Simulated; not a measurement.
# C vacancy in MgB₂C₂: how the atoms around it move

A C vacancy in MgB₂C₂, a crystal with space group Pnnm: charge state +1, in a supercell of 79 atoms whose total spin moment was set to 1 μB. The atoms were relaxed with PBEsol.

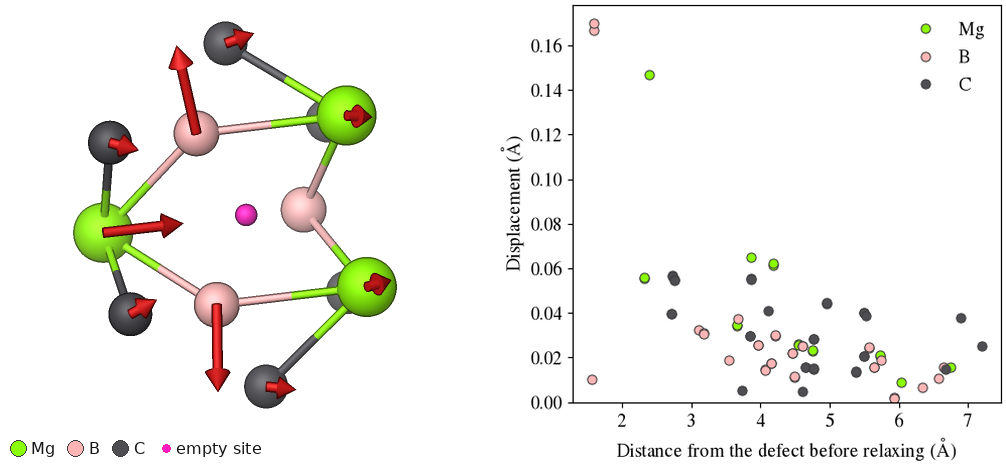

Left: the surroundings of the defect before relaxing, with arrows 9 times as long as the displacements. Right: how far each atom moves.

The nearest neighbours of the empty site are three B. Their distance from it grows from 1.58 to 1.69 Å on average. The largest displacement is 0.17 Å; beyond 4.3 Å, half the shortest distance between a defect and its periodic image, no atom moves by more than 0.05 Å.

Measured cost: 47 s on 4 threads of Arm Neoverse V2, shared host (relaxation of atoms, PBEsol, spin-polarised, Mg16B32C31, 79 atoms, charge +1, k-mesh 1×1×1, cutoff 420 eV).
